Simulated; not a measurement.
## Run report: W3Si2, single-point calculation

System: W3Si2 (P1, 10 atoms in the cell).
Method: DFT PBE, scalar-relativistic, plane waves, PAW, no spin polarisation.

The structure derives from a Materials Project entry. It belongs to a series of runs on one base structure; here: all atoms moved at random (sigma 0.1 A a component). Figures and captions count atoms from 1; the log counts them from 0 in places.

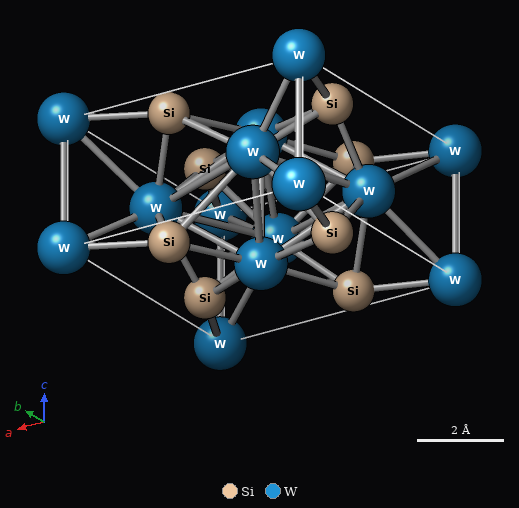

Figure 1. The input geometry (ball-and-stick view of the cell of the calculation, seen at an oblique angle). An atom can appear more than once, as a periodic image. Near neighbours in the periodic cell (some may lie outside the picture): Si has 1 Si at 2.55 to 2.60 Å and 8 W at 2.38 to 2.89 Å; W has 4 Si at 2.38 to 2.72 Å and 10 W at 2.75 to 3.31 Å; W has 6 Si at 2.39 to 2.89 Å and 11 W at 2.75 to 3.59 Å.

**Input**
```yaml
crystal:
  lattice:
    - [6.6300342967, 0.0, 0.0]
    - [0.0, 6.6300342967, 0.0]
    - [0.0, 0.0, 3.3123213826]
  atoms:
    - { symbol: Si, position: [0.1327980195, 0.6116929747, -0.0226461906] }
    - { symbol: Si, position: [0.8433047046, 0.3586372208, 0.0123124818] }
    - { symbol: Si, position: [0.649717364, 0.8787906858, -0.038856914] }
    - { symbol: Si, position: [0.3575063104, 0.1392149089, -0.0098663908] }
    - { symbol: W, position: [0.5127214414, 0.4968921045, 0.0107478925] }
    - { symbol: W, position: [0.023685652, -0.0101145535, 0.0200380463] }
    - { symbol: W, position: [0.656875369, 0.1743393297, 0.5106845844] }
    - { symbol: W, position: [0.321971696, 0.8368238527, 0.5305912549] }
    - { symbol: W, position: [0.1631062496, 0.3345528937, 0.5203643806] }
    - { symbol: W, position: [0.8383131936, 0.6791705826, 0.4666308547] }
basis:
  ecutwfc: 420
kpoints:
  mp_grid: { grid: [6, 6, 12] }
hamiltonian:
  xc: pbe
scf:
  occupations: { method: gaussian, width: 0.15 }
output:
  forces: true
  stress: true
  eigenvalues: true
  write_density: true
  write_potential: true
  elf: true
  volumetric_format: npy
```

Launched with:
```bash
dft run input.yaml --threads 2 --pin off --max-ram 5120MiB --backend cpu --events-out ev --progress --plain --runs-dir out
```

**The program's output**
```
Engine: dft, x86_64-unknown-linux-gnu
Pseudopotentials: kind: paw
Pseudopotential: Si, paw, valence charge 4, recommended cutoff 420 eV (normal), Si.paw
Pseudopotential: W, paw, valence charge 14, recommended cutoff 420 eV (normal), W.paw
Functional definition: PBE
  parameter kappa = 0.804
  parameter beta = 0.06672455060314922
  exchange = pbe_x(kappa = kappa, mu = beta*pi^2/3)
  correlation = pbe_c(beta = beta)
Crystal: 10 atoms, lattice volume = 145.601 Å³
Basis set: ecut = 420 eV, 2875 PW (Γ), exchange–correlation on 90×90×48 points (8 copies of the dense FFT grid, shifted against one another)
Bands: 60, of which v1, the nominal top of the filled ones, is band 50 counted from 1 (49 counted from 0)
Symmetry: 1 space group operations
Space group: P1 (ITA 1), of the structure as read, at distance tolerance 5.3e-5 Å
k-points: 220 of 432 (time reversal used)
Non-local potential: Si, projectors of the file, l = 0: 2, l = 1: 2, l = 2: 2
Non-local potential: W, projectors of the file, l = 0: 3, l = 1: 2, l = 2: 2, l = 3: 1
PAW form: soft (Blöchl's): semilocal exchange-correlation on the pseudo side does not see the compensation charge
PAW one-centre angular grid: Si, 110 points (default); XC on 64 Gauss nodes
PAW one-centre angular grid: W, 590 points (default); XC on 64 Gauss nodes
Initial density: superposition of atomic densities (neutral atoms: chi_scale 0, normalization atom), corrected by the library's trained network
Initial wavefunctions: pseudopotential atomic-orbital guess
Functional: x = pbe(κ = 0.804, μ = 0.2195149727645171), c = pbe(β = 0.06672455060314922)
SCF iter   1: F=—  HF=-64850.770510 eV  |F-HF|=—  |Δ(HF+E_count)|=         —  Δρ=8.26e-3  dr2=1.49e-1  ethr=1.77e-3  ⟨swp⟩=5.9  Hψ=51631  notcnv=0
preconditioner: auto → Kerker (q_TF=auto, 2.563 Å⁻¹)  [metal: Δε(μ)=0.005 eV  Ē_g=5.832 eV  σ=0.150 eV  W_gap=0.02  n_scr=38 (ndim 8)  ℏωp=22.2 eV  f_vac=0.000  D(μ)=5.65/eV (n_scr^D=38)]
SCF iter   2: F=—  HF=-64850.751733 eV  |F-HF|=—  |Δ(HF+E_count)|=   1.88e-2  Δρ=4.30e-3  dr2=3.72e-2  ethr=1.49e-4  ⟨swp⟩=1.0  Hψ=15189  notcnv=0
SCF iter   3: F=—  HF=-64850.746605 eV  |F-HF|=—  |Δ(HF+E_count)|=   5.13e-3  Δρ=5.86e-4  dr2=6.10e-4  ethr=3.72e-5  ⟨swp⟩=2.0  Hψ=15935  notcnv=0
SCF iter   4: F=—  HF=-64850.746548 eV  |F-HF|=—  |Δ(HF+E_count)|=   5.65e-5  Δρ=1.50e-4  dr2=6.15e-5  ethr=6.10e-7  ⟨swp⟩=2.0  Hψ=18298  notcnv=0
SCF iter   5: F=—  HF=-64850.746572 eV  |F-HF|=—  |Δ(HF+E_count)|=   2.39e-5  Δρ=3.38e-5  dr2=2.47e-6  ethr=6.15e-8  ⟨swp⟩=2.0  Hψ=18495  notcnv=0
SCF iter   6: F=—  HF=-64850.746572 eV  |F-HF|=—  |Δ(HF+E_count)|=   3.79e-7  Δρ=7.15e-6  dr2=1.04e-7  ethr=2.47e-9  ⟨swp⟩=2.0  Hψ=18480  notcnv=0
SCF iter   7: F=-64850.746572 eV  HF=-64850.746572 eV  |F-HF|=1.96e-9  |Δ(HF+E_count)|=   1.72e-8  Δρ=1.24e-6  dr2=3.34e-9  ethr=1.00e-10  ⟨swp⟩=14.9  Hψ=90316  notcnv=0
SCF 1 converged in 7 iterations: F = -64850.746572 eV  dr2 = 3.34e-9
  greatest PAW one-centre occupation: 1.000 electrons in one spin orbital (limit 2), on the W atom at site 4 (counted from 0), in its partial waves of l = 0
```

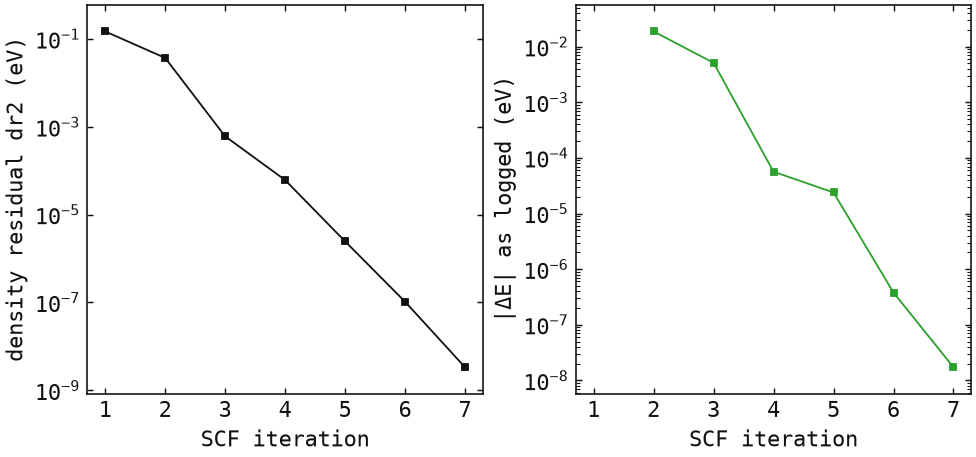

Figure 2. Convergence of the self-consistent field: density residual dr2 and size of the energy change against the SCF iteration. The residual falls at every step.

```
SCF converged after 7 iterations
Free energy (F): -64850.746572 eV
Harris-Foulkes:  -64850.746572 eV  (|F-HF|=1.96e-9)
Internal energy: -64850.681448 eV  (E = F + TS)
E sigma→0 (E₀):  -64850.714010 eV
Entropy (-TS):   -0.065123 eV (-6.512 meV/atom)
Fermi energy:    19.291434 eV
--- Per-component energies (eV) ---
  E_band       = -584.314112
  E_kinetic    = 2891.538029
  E_local      = -4683.307375  (includes V_loc(G=0)·N_el)
  E_nonlocal   = 110.404698
  E_hartree    = 1747.318919
  E_xc         = -1832.515062
  E_vxc        = -1633.462249  (∫ρ·V_xc dr)
  E_paw        = -53429.125557  (= ΣΔE_a)
  E_vpaw       = -764.124644  (= ΣTr[D̂ρ^β])
  E_aug_tail   = -0.000334  (compensation charges beyond the density's cutoff)
  E_ewald      = -9654.994767
  E_smearing   = -0.065123  (= −TS)
  E_closure    = 0.000000  (closes the sum)
  Σ components = -64850.746572   (vs F -64850.746572, Δ=0.00e0)
--- Forces (eV/Å), atoms counted from 1 ---
  atom   1  Si    -0.01365837     1.07990152     1.42932844
  atom   2  Si     3.33949418     0.70776298    -0.27324680
  atom   3  Si    -1.40598812    -0.41334043     1.08602536
  atom   4  Si     1.84730788    -0.69919704     1.25952799
  atom   5  W     -1.78696849     1.30511340    -0.15424151
  atom   6  W     -2.13088129     0.53032956    -0.31569966
  atom   7  W     -1.01886785    -1.53549151    -0.43126004
  atom   8  W      1.46449889    -0.04182071    -1.33138799
  atom   9  W     -1.15634075     0.21409970    -1.53366602
  atom  10  W      0.86140245    -1.14735872     0.26461966
  max |Σ_I F_I| component: 1.47e-6 eV/Å
--- Stress (GPa, compression-positive) ---
        4.119344      -0.184568      -0.628065
       -0.184568       4.643235      -0.215303
       -0.628065      -0.215303       4.617876
  P = ⅓ Tr σ = 4.4602 GPa (44.602 kbar)
--- Band table (eV; the first three rows and the last of 220) ---
  k-point 0: bands = ["-55.0658", "-54.9766", "-54.9590", "-54.9423", "-54.7072", "-54.6942", "-19.5030", "-19.4867", "-19.4207", "-19.3729", "-19.3511", "-19.3163", "-19.2940", "-19.2787", "-19.2707", "-19.2448", "-19.2379", "-19.1966", "-18.9764", "-18.9417", "-18.9111", "-18.8684", "-18.8124", "-18.8082", "6.2807", "8.8178", "9.6880", "9.8945", "11.7166", "12.8868", "13.3243", "13.3764", "13.7137", "14.1784", "14.3820", "15.2995", "15.4824", "15.7331", "15.8385", "16.0001", "16.1149", "16.5495", "17.2414", "17.5904", "17.7626", "17.9136", "18.1381", "18.4099", "18.9379", "19.2046", "19.2837", "19.4129", "19.8205", "19.9206", "20.1674", "20.3115", "20.3810", "20.5903", "20.6128", "20.7972"]
  k-point 1: bands = ["-55.0653", "-54.9762", "-54.9586", "-54.9419", "-54.7071", "-54.6940", "-19.4976", "-19.4831", "-19.4161", "-19.3774", "-19.3561", "-19.3258", "-19.3074", "-19.2902", "-19.2764", "-19.2554", "-19.2405", "-19.1944", "-18.9671", "-18.9354", "-18.9058", "-18.8791", "-18.8184", "-18.8134", "6.3983", "8.8363", "9.7685", "9.9759", "11.8109", "12.8842", "13.3710", "13.4480", "13.7905", "14.2146", "14.3730", "15.1579", "15.4398", "15.6025", "15.6434", "15.9465", "16.2355", "16.4243", "16.6558", "17.4406", "17.9928", "18.0665", "18.4248", "18.5493", "18.8031", "18.9857", "19.0795", "19.5119", "19.7435", "19.9783", "20.1635", "20.2922", "20.4192", "20.5172", "20.7491", "20.8990"]
  k-point 2: bands = ["-55.0641", "-54.9751", "-54.9576", "-54.9408", "-54.7068", "-54.6936", "-19.4855", "-19.4748", "-19.4072", "-19.3982", "-19.3648", "-19.3565", "-19.3398", "-19.3186", "-19.2968", "-19.2655", "-19.2395", "-19.1897", "-18.9469", "-18.9249", "-18.9095", "-18.8894", "-18.8366", "-18.8268", "6.7428", "8.8686", "9.9994", "10.2049", "12.0988", "12.8437", "13.4280", "13.6309", "13.9550", "14.1347", "14.4553", "14.9024", "15.0868", "15.2024", "15.7265", "15.9198", "16.0397", "16.2007", "16.4400", "16.8912", "17.9163", "18.0923", "18.2447", "18.3733", "19.0018", "19.1060", "19.3322", "19.5049", "19.6245", "19.8160", "20.1381", "20.2294", "20.5545", "20.7430", "20.8715", "21.2309"]
  k-point 219: bands = ["-55.0589", "-54.9707", "-54.9534", "-54.9364", "-54.7056", "-54.6918", "-19.5653", "-19.5211", "-19.4840", "-19.4580", "-19.4185", "-19.4091", "-19.3786", "-19.3724", "-19.2588", "-19.2348", "-19.2044", "-19.2006", "-18.9868", "-18.9637", "-18.9077", "-18.8959", "-18.8723", "-18.8674", "9.3670", "9.4357", "10.1947", "10.2584", "11.9931", "12.0830", "13.7678", "13.8536", "13.9862", "14.0867", "14.4899", "14.5360", "15.0521", "15.1633", "15.4727", "15.5107", "15.7576", "15.8826", "16.0685", "16.2439", "16.2684", "16.3003", "18.7750", "19.1017", "20.0496", "20.1159", "20.3732", "20.5379", "20.7943", "20.8629", "21.1267", "21.1634", "21.2287", "21.3164", "21.3998", "21.4926"]
```

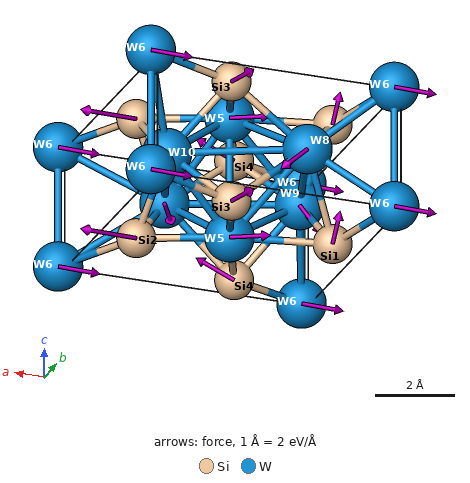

Figure 3. Forces on the atoms as pink arrows (ball-and-stick view of the cell of the calculation, seen at an oblique angle; atoms are numbered from 1 in the order of the input). The largest act on Si2 (3.42 eV/Å); Si4 (2.34 eV/Å); W5, W6 (2.22 eV/Å); W8 (1.98 eV/Å), among others. The geometry is not a stationary point of this energy.

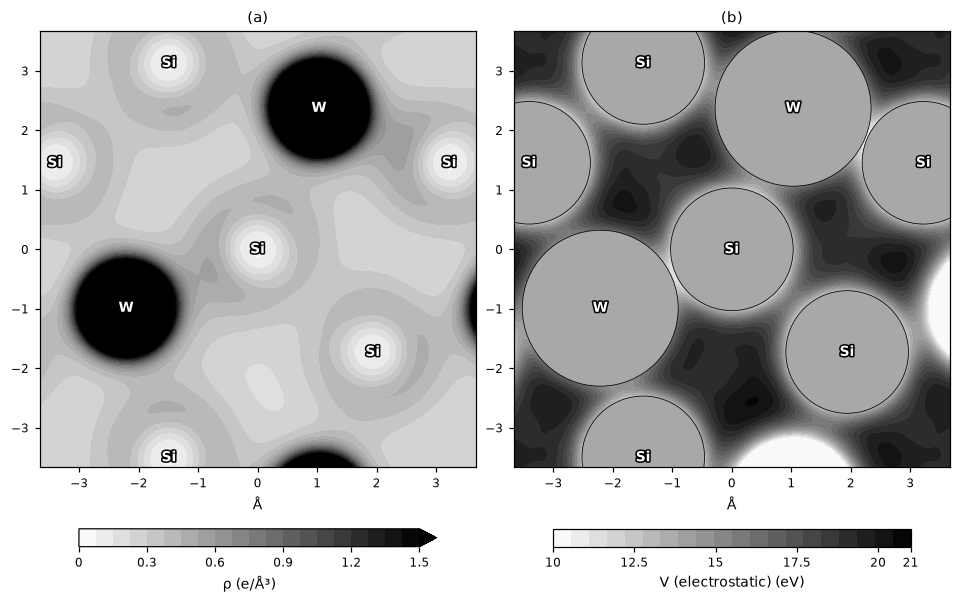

Figure 4. (a) valence pseudo-density; (b) electrostatic potential (local pseudopotential plus Hartree) felt by an electron on the (100) plane of the conventional cell. Grey discs, where drawn, cover atomic cores. Si–W (2.38 Å): ρ is about 0.6 e/Å³ halfway. Si–Si (2.55 Å): the density is about 0.36 e/Å³ at the midpoint, a local maximum along the line. Si–W (2.43 Å): ρ is about 0.54 e/Å³ halfway. Si–W (2.59 Å): ρ at the midpoint is about 0.42 e/Å³. Away from the nuclei the density in this plane falls to 0.22 e/Å³ at its lowest. Outside the cores the potential energy rises away from the atoms and is highest about 1.7 Å from the nearest atoms; outside the discs it spans about 10 eV, and its zero is arbitrary. The fields are those of the smooth PAW valence density.

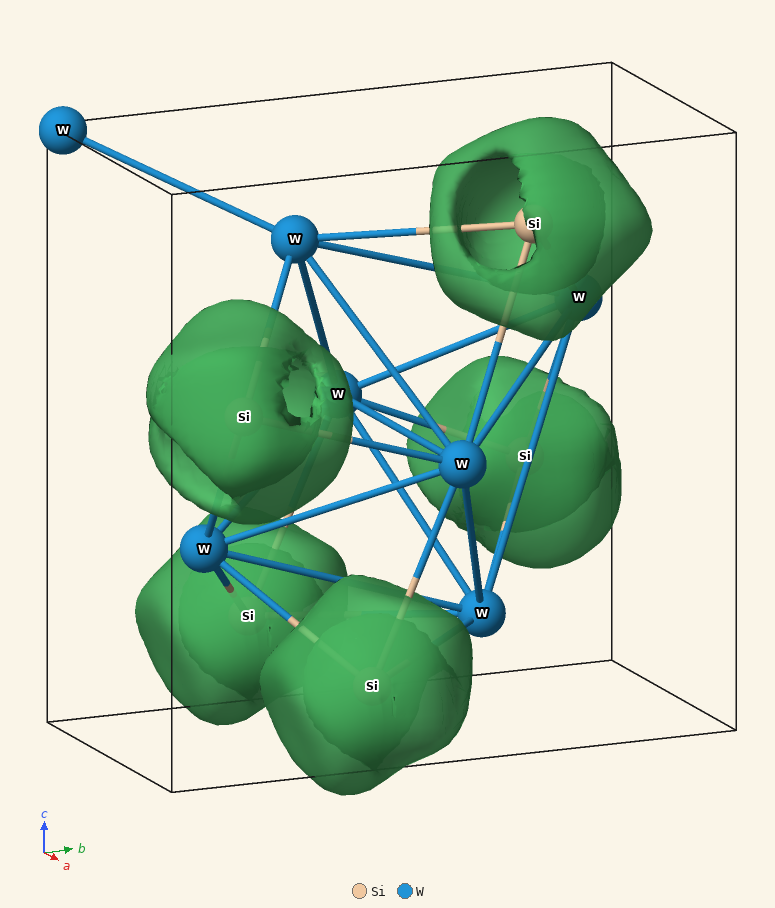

Figure 5. Isosurface of the ELF at 0.6 (green), seen slightly off an axis. Core shells and regions of very low density are left out. Sticks mark near contacts. The outline is the cell set on symmetry axes. Values along the shortest contacts: Si–W (2.38 Å): the ELF is about 0.40 at the midpoint. Si–Si (2.55 Å): the ELF is about 0.55 at the midpoint.

**Summary**

```tsv
quantity	value
outcome	converged
space group (tolerance 0.01 Å)	P1 (1)
electrons treated	100
free energy	−64850.7466 eV
Fermi energy	19.291 eV
gap on the k-point mesh	none (metallic)
pressure	4.46 GPa
largest force (length of the vector)	3.425 eV/Å
hardware	2 threads of Intel Xeon @ 2.50GHz (Skylake/Cascade Lake), 189 GiB of memory available, shared host
wall time	3.5 min (CPU time 6.9 min)
peak memory	1.4 GiB
```

Spin–orbit coupling is left out, which matters for W.
